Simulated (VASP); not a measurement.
# Pt: density of states

Pt in the cubic space group Fm3̄m; a = 3.898 Å. Calculated in VASP with the LDA functional (14 × 14 × 14 k-points). The cell was relaxed with LDA. Zero is the Fermi level.

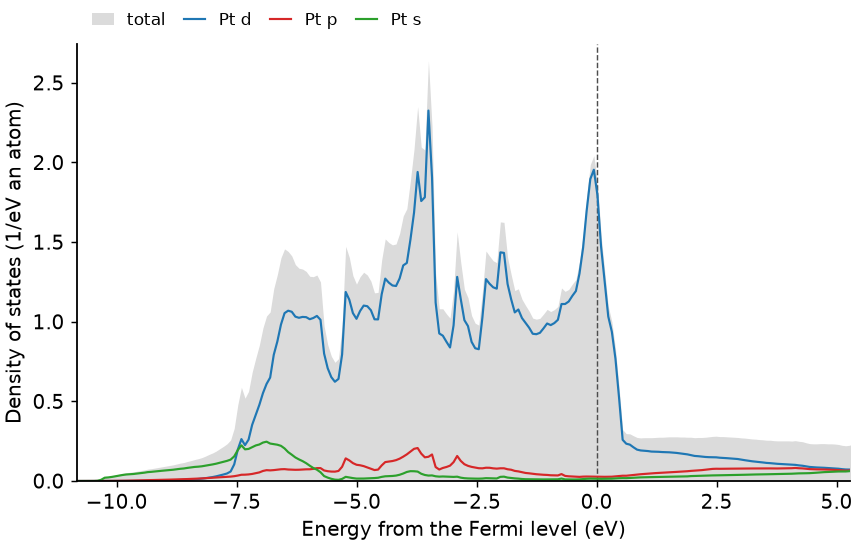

At the Fermi level there are 1.9 states per eV and atom; within 0.3 eV of it the states are almost all Pt d. Free of electron–phonon enhancement, the electronic heat capacity that goes with it has γ = 4.6 mJ/(mol K²). The filled states reach without a break from zero down to about −10.3 eV and hold 10 electrons an atom; taken together they are mostly Pt d (about 80 %). Shares are parts of the total, and like the curves by orbital they count only what lies inside spheres round the atoms. Spin–orbit coupling is left out; with Pt in the crystal it would split and shift some of these bands.

The run (VASP, SCF and DOS, LDA, Pt, 1 atom, k-mesh 14×14×14, cutoff 400 eV) took 5.4 s on 2 MPI ranks of Intel Xeon 6975P-C (Granite Rapids), shared host.
